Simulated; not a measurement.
# K2ZnS2: bonding charge in real space, part 2 of 2

For K2ZnS2 at its listed geometry, this session asks how the density differs from that of free atoms, which states sit where, where a hole goes, where an added electron goes and how the functional moves the density.

DFT PBEsol, scalar-relativistic, plane waves, PAW. Earlier steps stand in the parts before.

## Step 7: The same cell with r2SCAN

Input file input.yaml:

```yaml
crystal:
  lattice:
    - [0.0, 0.0, 6.16898228]
    - [6.71768762, 0.0, 0.0]
    - [-3.35884381, 6.31744022, -3.08449114]
  atoms:
    - { symbol: K, position: [0.35477263, 0.52054935, 0.70954526] }
    - { symbol: K, position: [0.64522737, 0.47945065, 0.29045474] }
    - { symbol: K, position: [0.85477262, 0.1889959, 0.70954524] }
    - { symbol: K, position: [0.14522737, 0.8110041, 0.29045475] }
    - { symbol: Zn, position: [0.25, 0.0, 0.0] }
    - { symbol: Zn, position: [0.75, 0.0, 0.0] }
    - { symbol: S, position: [0.60199962, 0.91379057, 0.20399924] }
    - { symbol: S, position: [0.39800038, 0.08620943, 0.79600076] }
    - { symbol: S, position: [0.10199962, 0.29020867, 0.20399924] }
    - { symbol: S, position: [0.89800038, 0.70979133, 0.79600076] }
basis:
  ecutwfc: 500
  fft_grid_basis: typed
kpoints:
  mp_grid: { grid: [6, 6, 6] }
hamiltonian:
  xc: r2scan
  pseudopotentials: { kind: paw }
scf:
  occupations: { method: gaussian, width: 0.05 }
output:
  forces: true
  stress: true
  eigenvalues: true
  bader: true
  write_density: true
  volumetric_format: npy
```

Command:

```
$ dft run input.yaml --threads 2 --pin off --max-ram 4096MiB --backend cpu --events-out ev --progress --plain --runs-dir out
```

Output:

```text
Warning: RAYON_NUM_THREADS=2 ignored (pool sized by the plan → 2); use --threads N
Engine: dft, aarch64-unknown-linux-gnu
Pseudopotentials: kind: paw
Pseudopotential: K, paw, valence charge 9, recommended cutoff 500 eV (meta_gga), K.paw
Pseudopotential: Zn, paw, valence charge 12, recommended cutoff 500 eV (meta_gga), Zn.paw
Pseudopotential: S, paw, valence charge 6, recommended cutoff 500 eV (meta_gga), S.paw
Functional definition: r2SCAN
  parameter k0 = 0.174
  parameter k1 = 0.065
  parameter a1 = 4.9479
  exchange = r2scan_x(k0 = k0, k1 = k1, a1 = a1)
  correlation = r2scan_c
Crystal: 10 atoms, lattice volume = 261.803 Å³
Basis set: ecut = 500 eV, 6669 PW (Γ), exchange–correlation on 180×200×240 points (64 copies of the dense FFT grid, shifted against one another)
Bands: 52, of which v1, the nominal top of the filled ones, is band 42 counted from 1 (41 counted from 0)
Symmetry: 8 space group operations
Space group: Ibam (ITA 72), of the structure as read, at distance tolerance 6.4e-5 Å
k-points: 46 of 216
Non-local potential: K, projectors of the file, l = 0: 3, l = 1: 2, l = 2: 2
Non-local potential: Zn, projectors of the file, l = 0: 2, l = 1: 2, l = 2: 3, l = 3: 1
Non-local potential: S, projectors of the file, l = 0: 2, l = 1: 2, l = 2: 2
PAW form: soft (Blöchl's): semilocal exchange-correlation on the pseudo side does not see the compensation charge
PAW frozen core: K, regenerated for the run's functional (the file was generated under x = pbe(κ = 0.804, μ = 0.2195149727645171), c = pbe(β = 0.06672455060314922))
PAW frozen core: Zn, regenerated for the run's functional (the file was generated under x = pbe(κ = 0.804, μ = 0.2195149727645171), c = pbe(β = 0.06672455060314922))
PAW frozen core: S, regenerated for the run's functional (the file was generated under x = pbe(κ = 0.804, μ = 0.2195149727645171), c = pbe(β = 0.06672455060314922))
PAW one-centre angular grid: K, 302 points (default); XC on 160 Gauss nodes
PAW one-centre angular grid: Zn, 590 points (default); XC on 261 of its mesh's 2673 points in the sphere
PAW one-centre angular grid: S, 302 points (default); XC on 160 Gauss nodes
Initial density: superposition of atomic densities (neutral atoms: chi_scale 0, normalization atom), corrected by the library's trained network
Initial wavefunctions: pseudopotential atomic-orbital guess
Functional: x = r2scan, c = r2scan; τ floored in thin density (d = 2e-4 eV/Å³)
SCF iter   1: F=—  HF=-16457.141930 eV  |F-HF|=—  |Δ(HF+E_count)|=         —  Δρ=8.82e-3  dr2=1.02e-1  dr2_τ=2.35e-2  ethr=1.77e-3  ⟨swp⟩=10.4  Hψ=11369  notcnv=0  defer=2
preconditioner: auto → Resta (q_TF=auto, 2.257 Å⁻¹)  ε∞=3.3  [insulator: Δε(μ)=3.322 eV  Ē_g=13.063 eV  σ=0.050 eV  W_gap=1.00  n_scr=48 (ndim 8)  ℏωp=20.0 eV  f_vac=0.091  D(μ)=0.00/eV (n_scr^D=0)  ε∞_Penn≈3.3]
SCF iter   2: F=—  HF=-16457.217542 eV  |F-HF|=—  |Δ(HF+E_count)|=   7.56e-2  Δρ=2.19e-3  dr2=9.32e-3  dr2_τ=6.39e-4  ethr=1.22e-4  ⟨swp⟩=3.0  Hψ=4363  notcnv=0  defer=150
SCF iter   3: F=—  HF=-16457.213327 eV  |F-HF|=—  |Δ(HF+E_count)|=   4.21e-3  Δρ=2.02e-3  dr2=5.77e-3  dr2_τ=7.54e-5  ethr=1.11e-5  ⟨swp⟩=2.0  Hψ=3530  notcnv=0  defer=104
automatic band count: iteration 3 solves 51 bands in place of 52: the levels show a gap, and the empty bands left out lie too high to hold charge; the band table lists the bands solved (type scf.n_extra_bands for more)
SCF iter   4: F=—  HF=-16457.212959 eV  |F-HF|=—  |Δ(HF+E_count)|=   3.68e-4  Δρ=4.86e-4  dr2=3.88e-4  dr2_τ=1.98e-5  ethr=6.86e-6  ⟨swp⟩=2.2  Hψ=3565  notcnv=0  defer=104
SCF iter   5: F=—  HF=-16457.212979 eV  |F-HF|=—  |Δ(HF+E_count)|=   1.97e-5  Δρ=1.04e-4  dr2=2.61e-5  dr2_τ=9.32e-7  ethr=4.62e-7  ⟨swp⟩=2.0  Hψ=4069  notcnv=0  defer=104
SCF iter   6: F=—  HF=-16457.213010 eV  |F-HF|=—  |Δ(HF+E_count)|=   3.16e-5  Δρ=1.76e-5  dr2=9.78e-7  dr2_τ=4.37e-8  ethr=3.10e-8  ⟨swp⟩=3.0  Hψ=4050  notcnv=0  defer=104
SCF iter   7: F=-16457.213011 eV  HF=-16457.213011 eV  |F-HF|=3.14e-8  |Δ(HF+E_count)|=   4.51e-7  Δρ=4.75e-6  dr2=6.27e-8  dr2_τ=2.44e-9  ethr=1.19e-10  ⟨swp⟩=10.9  Hψ=10558  notcnv=0
SCF 1 converged in 7 iterations: F = -16457.213011 eV  dr2 = 6.27e-8
SCF converged after 7 iterations
Free energy (F): -16457.213011 eV
Harris-Foulkes:  -16457.213011 eV  (|F-HF|=3.14e-8)
Internal energy: -16457.213011 eV  (E = F + TS)
E sigma→0 (E₀):  -16457.213011 eV
Fermi energy:    5.426241 eV
--- Per-component energies (eV) ---
  E_band       = -478.972372
  E_kinetic    = 1707.217837
  E_local      = -7584.742813  (includes V_loc(G=0)·N_el)
  E_nonlocal   = 1400.051630
  E_hartree    = 3054.067672
  E_xc         = -1153.823545
  E_vxc        = -1234.951367  (∫ρ·V_xc dr)
  E_paw        = -9290.554861  (= ΣΔE_a)
  E_vpaw       = -943.245337  (= ΣTr[D̂ρ^β])
  E_aug_tail   = -0.000116  (compensation charges beyond the density's cutoff)
  E_vtau       = 68.564466  (kinetic-family band-sum trace: ∫τ·v_τ [+ j·A + Jᵃ·Aᵃ] dr)
  E_ewald      = -4587.839771
  E_core_change = -1.589045  (= ΣΔE_core)
  E_smearing   = -0.000000  (= −TS)
  E_closure    = 0.000000  (closes the sum)
  Σ components = -16457.213011   (vs F -16457.213011, Δ=0.00e0)
--- Forces (eV/Å), atoms counted from 1 ---
  atom   1  K      0.02285258    -0.00737591     0.00000000
  atom   2  K     -0.02285258     0.00737591     0.00000000
  atom   3  K     -0.02285258    -0.00737591     0.00000000
  atom   4  K      0.02285258     0.00737591     0.00000000
  atom   5  Zn     0.00000000     0.00000000     0.00000000
  atom   6  Zn     0.00000000     0.00000000     0.00000000
  atom   7  S     -0.00234082     0.00924246     0.00000000
  atom   8  S      0.00234082    -0.00924246     0.00000000
  atom   9  S      0.00234082     0.00924246     0.00000000
  atom  10  S     -0.00234082    -0.00924246     0.00000000
  max |Σ_I F_I| component: 7.81e-18 eV/Å
--- Stress (GPa, compression-positive) ---
       -0.023705       0.000000       0.000000
        0.000000       0.005236       0.000000
        0.000000       0.000000      -0.000399
  P = ⅓ Tr σ = -0.0063 GPa (-0.063 kbar)
--- Band table (eV; the first three rows and the last of 46) ---
  k-point 0: bands = ["-26.6286", "-26.6141", "-26.6022", "-26.6001", "-9.5095", "-9.4689", "-9.4512", "-9.4420", "-9.4383", "-9.4146", "-9.4105", "-9.3558", "-9.3507", "-9.2961", "-9.2932", "-9.2757", "-8.1595", "-7.4234", "-7.4079", "-7.2889", "-2.1949", "-2.0062", "-1.9203", "-1.8949", "-1.8817", "-1.8762", "-1.8747", "-1.7546", "-1.6986", "-1.6961", "0.3093", "0.4494", "1.3645", "2.3351", "2.3368", "2.4232", "2.4924", "2.8704", "3.3989", "3.6749", "3.7572", "3.7854", "7.0671", "8.3857", "8.9038", "9.5683", "9.7202", "9.9036", "9.9463", "10.1105", "10.1607"]
  k-point 1: bands = ["-26.6278", "-26.6148", "-26.6021", "-26.6003", "-9.5175", "-9.4849", "-9.4611", "-9.4388", "-9.4316", "-9.4008", "-9.3951", "-9.3510", "-9.3486", "-9.3174", "-9.2982", "-9.2801", "-8.0987", "-7.4312", "-7.4177", "-7.3139", "-2.1921", "-2.0060", "-1.9304", "-1.8983", "-1.8815", "-1.8780", "-1.8747", "-1.7548", "-1.7012", "-1.6956", "0.3100", "0.4671", "1.3933", "2.3574", "2.3998", "2.4259", "2.5133", "2.8150", "3.4472", "3.5971", "3.6540", "3.7314", "7.3551", "8.3715", "8.9056", "8.9972", "9.5098", "9.5734", "10.1184", "10.2956", "10.2978"]
  k-point 2: bands = ["-26.6260", "-26.6165", "-26.6017", "-26.6007", "-9.5369", "-9.5289", "-9.4499", "-9.4382", "-9.4146", "-9.3900", "-9.3592", "-9.3588", "-9.3436", "-9.3373", "-9.3030", "-9.2923", "-7.9809", "-7.4789", "-7.4102", "-7.3641", "-2.1856", "-2.0056", "-1.9516", "-1.9047", "-1.8815", "-1.8810", "-1.8746", "-1.7550", "-1.7061", "-1.6946", "0.3116", "0.5052", "1.4488", "2.4002", "2.4317", "2.5334", "2.5563", "2.7102", "3.2691", "3.5502", "3.6127", "3.6828", "7.9911", "8.1118", "8.6949", "8.8040", "9.2177", "9.4587", "9.7814", "9.7834", "10.7946"]
  k-point 45: bands = ["-26.6123", "-26.6123", "-26.6101", "-26.6101", "-9.6324", "-9.6324", "-9.5638", "-9.5638", "-9.3553", "-9.3553", "-9.3319", "-9.3319", "-9.3125", "-9.3125", "-9.2916", "-9.2916", "-7.6295", "-7.6295", "-7.2890", "-7.2890", "-1.9945", "-1.9945", "-1.9450", "-1.9450", "-1.8789", "-1.8789", "-1.8155", "-1.8155", "-1.7740", "-1.7740", "0.1735", "0.1735", "1.4743", "1.4743", "2.6587", "2.6587", "3.1709", "3.1709", "3.2179", "3.2179", "3.5423", "3.5423", "8.3433", "8.3433", "9.0056", "9.0056", "9.2853", "9.2853", "10.0018", "10.0018", "10.7061"]
--- Bader charges: 10 sites ---
  site symbol  charge [e]  shift [e]
     0      K      0.8120     0.0000
     1      K      0.8120     0.0000
     2      K      0.8120     0.0000
     3      K      0.8120     0.0000
     4     Zn      0.8810     0.0026
     5     Zn      0.8811     0.0026
     6      S     -1.2526     0.0013
     7      S     -1.2526     0.0013
     8      S     -1.2526     0.0013
     9      S     -1.2526     0.0013
  estimated error of the sums over rays = 4.0e-4 e
```

It took 2.3 min on 2 threads of Arm Neoverse N1, shared host; peak memory 1.4 GiB.

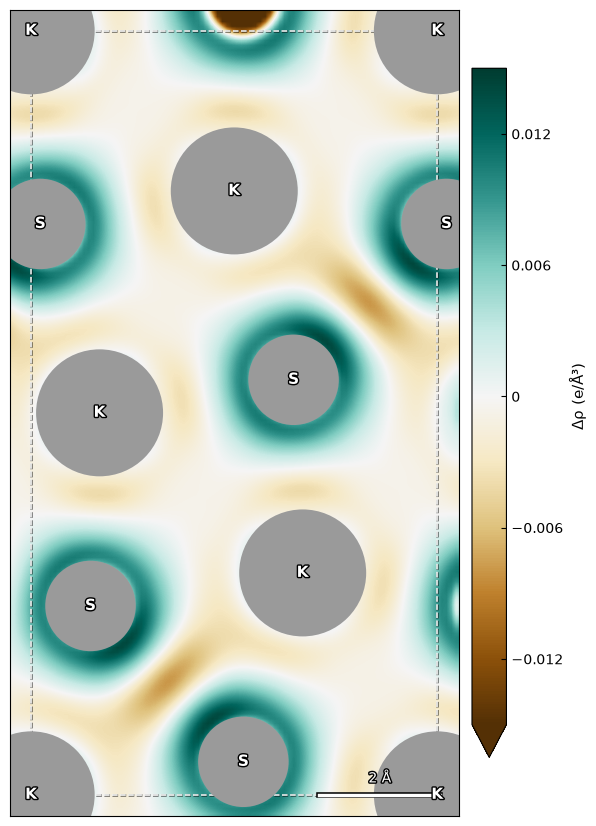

K2ZnS2: difference of two self-consistent densities at the same geometry, ρ(r2SCAN) − ρ(PBEsol), on the (001) plane of the conventional cell. Grey discs cover the cores, where the PAW densities can't be compared.

Both runs: unnamed code, plane waves and PAW, same cutoff and k-points.

*How does the change of level move the electrons?*

r2SCAN has more density at the edge of the S core regions (up to 0.02 e/Å³) and less at the edge of the Zn core regions (by 0.01 e/Å³).
Bader charges are K +0.79, Zn +0.77 and S −1.17 e with PBEsol and K +0.81, Zn +0.88 and S −1.25 e with r2SCAN.
The gap on the mesh is 2.61 eV with PBEsol and 3.28 eV with r2SCAN.

## Step 8: Summary of results

The summary covers parts 1 to 2.

| quantity | value |
| --- | --- |
| gap on the mesh | 2.61 eV |
| pressure | -0.8 GPa |
| Bader charges | K +0.79, Zn +0.77, S -1.17 e |
| the top of the valence band | S 3p (95 %) |
| the bottom of the conduction band | K 4s (55 %), S 3s (25 %) and S 3p (10 %) |
| with r2SCAN | gap 3.28 eV, 0.0 GPa, 2.3 min against 1.9 min |

In words: S–Zn (2.37 Å): Δρ is +0.07 e/Å³ at the midpoint, with a peak of 0.09 e/Å³ 1.0 Å from S: a build-up of bond charge, the mark of a shared pair. K–S (3.20 Å): Δρ is +0.02 e/Å³ at the midpoint: little charge gathers at the midpoint. In space (atomic cells sized by Bader volumes, not orbital character) the change of density that the hole brings, screening included, divides as S about 75 %, K about 20 % and Zn little; this need not match the band edge's orbital character. In space (atomic cells sized by Bader volumes, not orbital character) the change of density that the added electron brings, screening included, divides as S about 50 %, K about 40 % and Zn about 10 %; this need not match the band edge's orbital character. r2SCAN has more density at the edge of the S core regions (up to 0.02 e/Å³) and less at the edge of the Zn core regions (by 0.01 e/Å³). Spin polarisation is off in the runs that give these values; a magnetic solution could lie lower.

The gaps are Kohn-Sham values of a semilocal functional, not quasiparticle or optical gaps. Such gaps usually fall short of the measured ones. In a charged cell the pressure and stress hold a term of the neutralising background, so they aren't those of the solid.
